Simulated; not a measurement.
## Single-point calculation of C$_{2}$H$_{2}$

C$_{2}$H$_{2}$, computed with RKS r2SCAN-D4/def2-TZVPPD.

The input adds 3 ghost centres (basis functions without nuclei or electrons, not drawn) at the places of a partner molecule, so the energy is that in the basis of the pair. The geometry: rigid move from PBE0-D4/def2-TZVP.

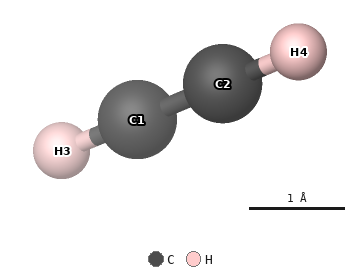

Fig. 1: The input geometry (ball-and-stick view, seen at an oblique angle; atoms are numbered from 1 in the order of the input). Bond lengths as drawn: C–C 1.20 Å and C–H 1.06 Å.

Input file:
```yaml
crystal:
  periodic: [false, false, false]
  atoms:
    - {symbol: C, position_ang: [-0.016929, -0.431846, -1.531664]}
    - {symbol: C, position_ang: [0.009230, 0.762290, -1.449441]}
    - {symbol: H, position_ang: [-0.040106, -1.494603, -1.594793]}
    - {symbol: H, position_ang: [0.032354, 1.824305, -1.377684]}
basis:
  gaussian:
    orbitals: "def2-TZVPPD.json"
    ghost_atoms:
      - {symbol: O, position_ang: [-0.026809, -1.562126, 2.583967]}
      - {symbol: C, position_ang: [0.004025, -0.454833, 2.900349]}
      - {symbol: S, position_ang: [0.045688, 1.038280, 3.340822]}
hamiltonian: {xc: r2scan, dispersion: d4}
```

Run on 4 threads of Arm Neoverse V1, 23 GiB of memory available, shared host.

Launch command:
```bash
dft run in.yaml --threads 4 --pin off --events-out ev --progress --plain --max-ram 9574MiB
```

Log:
```
Functional definition: r2SCAN
  name "r2SCAN"
  cite "Furness, Kaplan, Ning, Perdew & Sun, J. Phys. Chem. Lett. 11, 8208 (2020) doi:10.1021/acs.jpclett.0c02405"
  cite "Furness, Kaplan, Ning, Perdew & Sun, J. Phys. Chem. Lett. 11, 9248 (2020) doi:10.1021/acs.jpclett.0c03077"
  parent r2scan
  parameter k0 = 0.174
  parameter k1 = 0.065
  parameter a1 = 4.9479
  exchange = r2scan_x(k0 = k0, k1 = k1, a1 = a1)
  correlation = r2scan_c
1119 factors; their error is unknown
mean field evaluation 1: about -2098.6090 eV, gradient 4.6e1 eV
mean field evaluation 2: about -2097.0304 eV, gradient 5.1e1 eV
mean field evaluation 4: about -2103.6496 eV, gradient 3.1e-1 eV
mean field evaluation 8: about -2103.6539 eV, gradient 5.0e-2 eV
mean field -2103.63820603 eV, -77.3072781745 hartree, gradient 5.0e-5 eV, S^2 0.000000; 0 other end points of the search recorded, 0 dependent functions left out
reference -2103.63821736 eV, -77.3072785909 hartree; 7, 7 occupied and 229, 229 virtual orbitals, 1119 factors
Total energy: -2103.64494781 eV, -77.3075259301 hartree
```

Results in brief:

- outcome: converged
- total energy: −2103.6449 eV
- mean-field energy: −2103.6382 eV
- dispersion energy: −0.0067 eV
- SCF solution under orbital rotations: stable
- wall time: 2 s (CPU time 6.7 s)
- peak memory: 0.51 GiB
